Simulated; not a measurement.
**RbAu₅: single-point calculation**

The run: single-point calculation of RbAu₅ (P6/mmm, 6 atoms in the cell). Method and program: DFT r2SCAN, scalar-relativistic, plane waves, PAW, no spin polarisation.

The structure derives from an entry of the Crystallography Open Database. Figures and captions count atoms from 1; the log counts them from 0 in places.

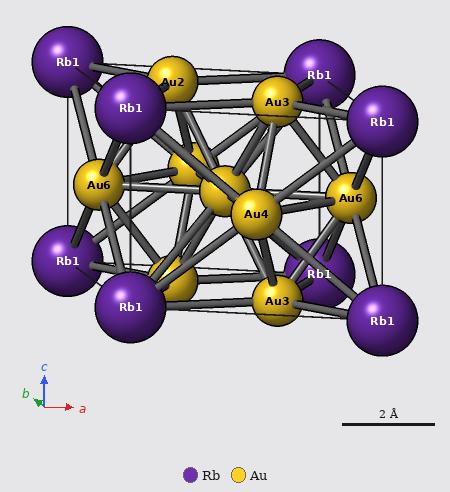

Fig. 1: The structure as given in the input (ball-and-stick view of the cell of the calculation, seen slightly off an axis; atoms are numbered from 1 in the order of the input). An atom can appear more than once, as a periodic image.

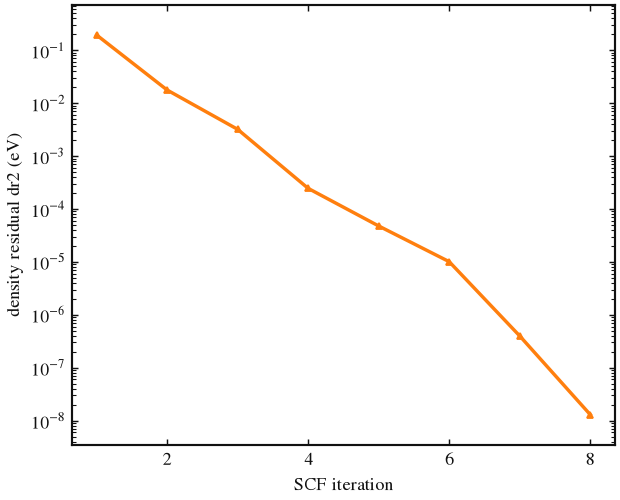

Fig. 2: Convergence of the self-consistent field: density residual dr2 against the SCF iteration. The residual falls at every step.

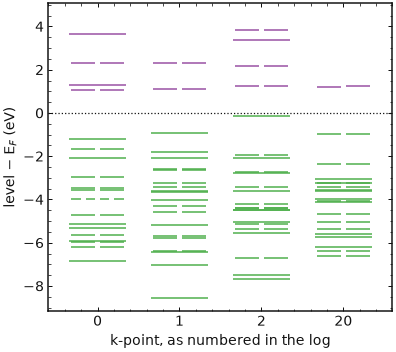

Fig. 3: Kohn–Sham levels near the Fermi level (dotted) at the few k-points that the log prints; levels within 0.02 eV of each other stand side by side. The system is metallic on the full mesh.

The input that produced these results follows, with the program's output.

## Input file
```yaml
crystal:
  lattice:
    - [5.760001591, 0.0, 0.0]
    - [-2.8800007955, 4.9883077036, 0.0]
    - [0.0, 0.0, 4.448]
  atoms:
    - { symbol: Rb, position: [0.0, 0.0, 0.0] }
    - { symbol: Au, position: [0.3333333333, 0.6666666667, 0.0] }
    - { symbol: Au, position: [0.6666666667, 0.3333333333, 0.0] }
    - { symbol: Au, position: [0.5, 0.0, 0.5] }
    - { symbol: Au, position: [0.5, 0.5, 0.5] }
    - { symbol: Au, position: [0.0, 0.5, 0.5] }
basis:
  ecutwfc: 500
kpoints:
  mp_grid: { grid: [6, 6, 4] }
hamiltonian:
  xc: r2scan
scf:
  occupations: { method: gaussian, width: 0.1 }
output:
  forces: true
  stress: true
  eigenvalues: true
```

Command:
```bash
dft run input.yaml --threads 1 --pin off --max-ram 2560MiB --backend cpu --events-out ev --progress --plain --runs-dir out
```

## Log
```
Engine: dft, x86_64-unknown-linux-gnu
Pseudopotentials: kind: paw
Pseudopotential: Rb, paw, valence charge 9, recommended cutoff 500 eV (meta_gga), Rb.paw
Pseudopotential: Au, paw, valence charge 19, recommended cutoff 500 eV (meta_gga), Au.paw
Functional definition: r2SCAN
  parameter k0 = 0.174
  parameter k1 = 0.065
  parameter a1 = 4.9479
  exchange = r2scan_x(k0 = k0, k1 = k1, a1 = a1)
  correlation = r2scan_c
Crystal: 6 atoms, lattice volume = 127.803 Å³
Basis set: ecut = 500 eV, 3257 PW (Γ), exchange–correlation on 180×180×144 points (64 copies of the dense FFT grid, shifted against one another)
Bands: 63, of which v1, the nominal top of the filled ones, is band 52 counted from 1 (51 counted from 0)
Symmetry: 24 space group operations
Space group: P6/mmm (ITA 191), of the structure as read, at distance tolerance 5.0e-5 Å
k-points: 21 of 144
Non-local potential: Rb, projectors of the file, l = 0: 3, l = 1: 2, l = 2: 2
Non-local potential: Au, projectors of the file, l = 0: 3, l = 1: 2, l = 2: 2, l = 3: 1
PAW form: soft (Blöchl's): semilocal exchange-correlation on the pseudo side does not see the compensation charge
PAW frozen core: Rb, regenerated for the run's functional (the file was generated under x = pbe(κ = 0.804, μ = 0.2195149727645171), c = pbe(β = 0.06672455060314922))
PAW frozen core: Au, regenerated for the run's functional (the file was generated under x = pbe(κ = 0.804, μ = 0.2195149727645171), c = pbe(β = 0.06672455060314922))
PAW one-centre angular grid: Rb, 302 points (default); XC on 160 Gauss nodes
PAW one-centre angular grid: Au, 590 points (default); XC on 160 Gauss nodes
Initial density: superposition of atomic densities (neutral atoms: chi_scale 0, normalization atom), corrected by the library's trained network
Initial wavefunctions: pseudopotential atomic-orbital guess
Functional: x = r2scan, c = r2scan; τ floored in thin density (d = 2e-4 eV/Å³)
SCF iter   1: F=—  HF=-69096.821040 eV  |F-HF|=—  |Δ(HF+E_count)|=         —  Δρ=1.16e-2  dr2=1.94e-1  dr2_τ=3.95e-2  ethr=1.77e-3  ⟨swp⟩=6.7  Hψ=5197  notcnv=0  defer=18
preconditioner: auto → Resta (q_TF=auto, 2.636 Å⁻¹)  ε∞=7.1  [insulator: Δε(μ)=0.249 eV  Ē_g=10.484 eV  σ=0.100 eV  W_gap=0.84  n_scr=44 (ndim 8)  ℏωp=25.9 eV  f_vac=0.035  D(μ)=0.37/eV (n_scr^D=0)  ε∞_Penn≈7.1]
SCF iter   2: F=—  HF=-69096.805587 eV  |F-HF|=—  |Δ(HF+E_count)|=   1.55e-2  Δρ=3.86e-3  dr2=1.77e-2  dr2_τ=5.76e-3  ethr=1.87e-4  ⟨swp⟩=2.0  Hψ=2202  notcnv=0  defer=102
SCF iter   3: F=—  HF=-69096.806374 eV  |F-HF|=—  |Δ(HF+E_count)|=   7.87e-4  Δρ=1.64e-3  dr2=3.20e-3  dr2_τ=1.58e-4  ethr=1.70e-5  ⟨swp⟩=2.0  Hψ=1677  notcnv=0  defer=39
automatic band count: iteration 3 solves 60 bands in place of 63: the levels show a gap, and the empty bands left out lie too high to hold charge; the band table lists the bands solved (type scf.n_extra_bands for more)
SCF iter   4: F=—  HF=-69096.806411 eV  |F-HF|=—  |Δ(HF+E_count)|=   3.78e-5  Δρ=4.51e-4  dr2=2.45e-4  dr2_τ=1.97e-5  ethr=3.08e-6  ⟨swp⟩=2.0  Hψ=2232  notcnv=0  defer=39
SCF iter   5: F=—  HF=-69096.806399 eV  |F-HF|=—  |Δ(HF+E_count)|=   1.23e-5  Δρ=1.44e-4  dr2=4.77e-5  dr2_τ=6.70e-6  ethr=2.35e-7  ⟨swp⟩=2.0  Hψ=2166  notcnv=0  defer=39
SCF iter   6: F=—  HF=-69096.806291 eV  |F-HF|=—  |Δ(HF+E_count)|=   1.08e-4  Δρ=8.76e-5  dr2=1.01e-5  dr2_τ=7.99e-7  ethr=4.59e-8  ⟨swp⟩=2.0  Hψ=1863  notcnv=0  defer=39
SCF iter   7: F=—  HF=-69096.806289 eV  |F-HF|=—  |Δ(HF+E_count)|=   1.91e-6  Δρ=1.64e-5  dr2=3.99e-7  dr2_τ=2.92e-8  ethr=9.71e-9  ⟨swp⟩=2.0  Hψ=1918  notcnv=0  defer=39
SCF iter   8: F=-69096.806289 eV  HF=-69096.806289 eV  |F-HF|=5.09e-10  |Δ(HF+E_count)|=   1.50e-7  Δρ=3.35e-6  dr2=1.30e-8  dr2_τ=1.25e-9  ethr=9.62e-11  ⟨swp⟩=9.6  Hψ=5206  notcnv=0
SCF 1 converged in 8 iterations: F = -69096.806289 eV  dr2 = 1.30e-8
  greatest PAW one-centre occupation: 1.003 electrons in one spin orbital (limit 2), on the Au atom at site 5 (counted from 0), in its partial waves of l = 0
SCF converged after 8 iterations
Free energy (F): -69096.806289 eV
Harris-Foulkes:  -69096.806289 eV  (|F-HF|=5.09e-10)
Internal energy: -69096.804271 eV  (E = F + TS)
E sigma→0 (E₀):  -69096.805280 eV
Entropy (-TS):   -0.002018 eV (-0.336 meV/atom)
Fermi energy:    15.157127 eV
--- Per-component energies (eV) ---
  E_band       = -1626.643754
  E_kinetic    = 3224.352199
  E_local      = -12855.953834  (includes V_loc(G=0)·N_el)
  E_nonlocal   = 547.735468
  E_hartree    = 5472.895642
  E_xc         = -1217.479922
  E_vxc        = -1689.475770  (∫ρ·V_xc dr)
  E_paw        = -51289.562818  (= ΣΔE_a)
  E_vpaw       = -1913.181962  (= ΣTr[D̂ρ^β])
  E_aug_tail   = 0.003739  (compensation charges beyond the density's cutoff)
  E_vtau       = 114.077945  (kinetic-family band-sum trace: ∫τ·v_τ [+ j·A + Jᵃ·Aᵃ] dr)
  E_ewald      = -12977.766198
  E_core_change = -1.028546  (= ΣΔE_core)
  E_smearing   = -0.002018  (= −TS)
  E_closure    = -0.000000  (closes the sum)
  Σ components = -69096.806289   (vs F -69096.806289, Δ=0.00e0)
--- Forces (eV/Å), atoms counted from 1 ---
  atom   1  Rb    -0.00000000     0.00000000     0.00000000
  atom   2  Au     0.00000000     0.00000000     0.00000000
  atom   3  Au     0.00000000    -0.00000000     0.00000000
  atom   4  Au     0.00000000     0.00000000     0.00000000
  atom   5  Au    -0.00000000    -0.00000000     0.00000000
  atom   6  Au     0.00000000    -0.00000000     0.00000000
  max |Σ_I F_I| component: 6.68e-29 eV/Å
--- Stress (GPa, compression-positive) ---
        2.349972       0.000000       0.000000
        0.000000       2.349972       0.000000
        0.000000       0.000000       3.535216
  P = ⅓ Tr σ = 2.7451 GPa (27.451 kbar)
--- Band table (eV; the first three rows and the last of 21) ---
  k-point 0: bands = ["-92.5892", "-92.5817", "-92.5817", "-92.4178", "-92.4178", "-43.6029", "-43.5606", "-43.4893", "-43.4893", "-43.4352", "-43.4352", "-43.3767", "-43.3767", "-43.3673", "-43.3403", "-43.2593", "-43.2529", "-43.2529", "-43.2268", "-43.2268", "-12.6925", "3.5601", "3.5601", "3.7252", "5.9779", "8.3315", "8.9571", "8.9571", "9.1752", "9.1752", "9.2250", "9.5160", "9.5160", "9.8232", "10.0046", "10.4341", "10.4341", "11.1887", "11.1887", "11.2014", "11.2014", "11.5869", "11.5963", "11.6917", "11.6917", "12.2185", "12.2185", "13.0858", "13.4823", "13.4823", "13.9481", "16.2225", "16.2225", "16.4467", "17.4580", "17.4580", "18.8290", "22.0708", "22.8997", "22.8997"]
  k-point 1: bands = ["-92.5889", "-92.5817", "-92.5817", "-92.4181", "-92.4178", "-43.6318", "-43.5211", "-43.4842", "-43.4842", "-43.4541", "-43.4541", "-43.3764", "-43.3764", "-43.3403", "-43.3377", "-43.3001", "-43.2337", "-43.2337", "-43.2325", "-43.2325", "-12.6879", "3.5587", "3.5587", "3.5776", "6.5966", "8.1492", "8.7079", "8.7943", "8.7943", "9.3707", "9.3707", "9.4889", "9.4889", "9.9677", "10.5953", "10.5953", "10.8564", "10.8564", "11.1476", "11.5149", "11.5694", "11.7254", "11.7254", "11.9294", "11.9294", "12.5363", "12.5363", "12.5655", "12.5655", "13.0863", "13.3377", "14.2408", "16.2761", "16.2761", "17.4871", "17.4871", "20.5915", "20.5947", "20.5947", "20.8151"]
  k-point 2: bands = ["-92.5886", "-92.5817", "-92.5817", "-92.4184", "-92.4178", "-43.6558", "-43.4788", "-43.4788", "-43.4702", "-43.4702", "-43.4525", "-43.3759", "-43.3759", "-43.3700", "-43.3403", "-43.3129", "-43.2385", "-43.2385", "-43.2173", "-43.2173", "-12.6834", "3.4448", "3.5574", "3.5574", "7.4799", "7.6550", "8.4540", "8.4540", "9.6033", "9.7784", "9.7784", "10.0118", "10.0118", "10.1253", "10.6600", "10.6863", "10.7452", "10.7452", "10.7794", "10.7794", "10.9530", "10.9530", "11.5428", "11.7399", "11.7399", "12.3872", "12.4297", "12.4297", "13.0868", "13.2218", "13.2218", "15.0079", "16.3983", "16.3983", "17.3101", "17.3101", "18.5305", "19.0001", "19.0001", "23.3676"]
  k-point 20: bands = ["-92.5852", "-92.5852", "-92.5817", "-92.4181", "-92.4181", "-43.5699", "-43.5699", "-43.4704", "-43.4615", "-43.4615", "-43.4548", "-43.4002", "-43.3702", "-43.3702", "-43.3272", "-43.3272", "-43.2373", "-43.2277", "-43.2277", "-43.2183", "-12.6821", "3.4995", "3.5506", "3.5506", "8.5368", "8.5368", "8.7642", "8.7642", "8.9440", "9.4056", "9.5820", "9.7720", "9.7720", "10.1253", "10.1253", "10.4954", "10.4954", "11.0289", "11.0990", "11.0990", "11.1580", "11.5429", "11.6082", "11.7141", "11.7141", "11.8954", "11.9357", "11.9357", "12.1230", "12.8155", "12.8155", "14.1880", "14.1880", "16.3804", "16.3998", "20.6638", "20.6638", "21.3392", "21.3392", "21.3856"]
```

## Results in brief

| quantity | value |
| --- | --- |
| outcome | converged |
| space group (tolerance 0.01 Å) | P6/mmm (191) |
| electrons treated | 104 |
| free energy | −69096.8063 eV |
| Fermi energy | 15.157 eV |
| gap on the k-point mesh | none (metallic) |
| pressure | 2.75 GPa |
| largest force (length of the vector) | under 0.001 eV/Å |
| hardware | 1 thread of AMD EPYC (Zen 3), 192 GiB of memory available, shared host |
| wall time | 18 s |
| peak memory | 0.82 GiB |

## Notes

Spin–orbit coupling is left out, which matters for Au.
